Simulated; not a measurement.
# ¹¹B MAS NMR of BN at two fields

BN (space group P6₃/mmc, No. 194). The field gradients at the nuclei come from a PBE calculation by the program. ¹¹B has spin 3/2. Drawn is its central transition under fast spinning, to second order in the quadrupolar coupling, with 0.35 ppm of broadening; dotted lines mark the isotropic shift.

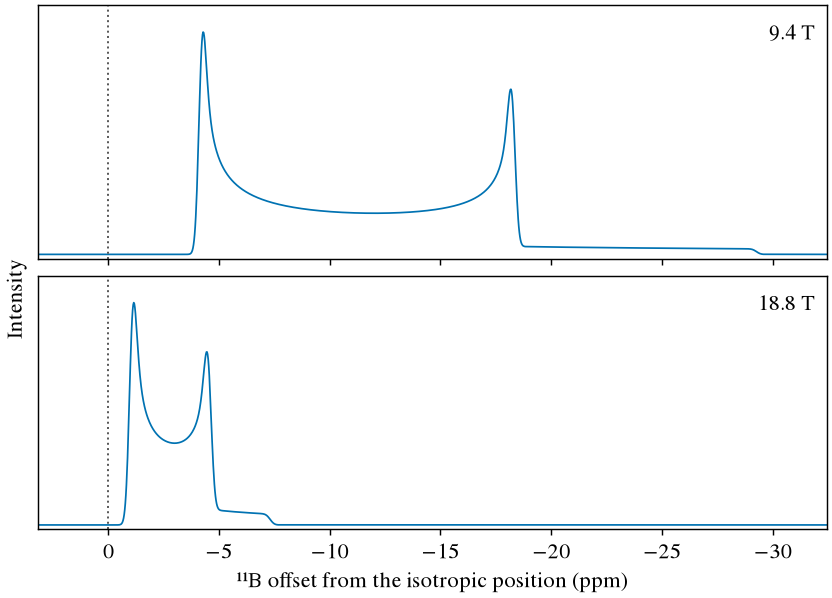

| site | neighbours | atoms in the computed cell | C_Q (MHz) | η |
| --- | --- | --- | --- | --- |
| B | three N at 1.44 Å | 2 | 2.78 | 0.00 |

The steps and horns of the line aren't separate sites; they belong to crystallites turned differently against the field. The second-order effect pulls the line to the right of its isotropic position, the centre of gravity of B by 11.7 ppm at 9.4 T and by 2.9 ppm at 18.8 T. In ppm it falls with the square of the field, so the line also narrows by the same factor, 4.0.

Measured cost: 1.4 s on 2 threads of Intel Xeon Platinum 8488C (Sapphire Rapids), shared host (SCF and fields at the nuclei, PBE, BN, 4 atoms, k-mesh 10×10×3, cutoff 420 eV).
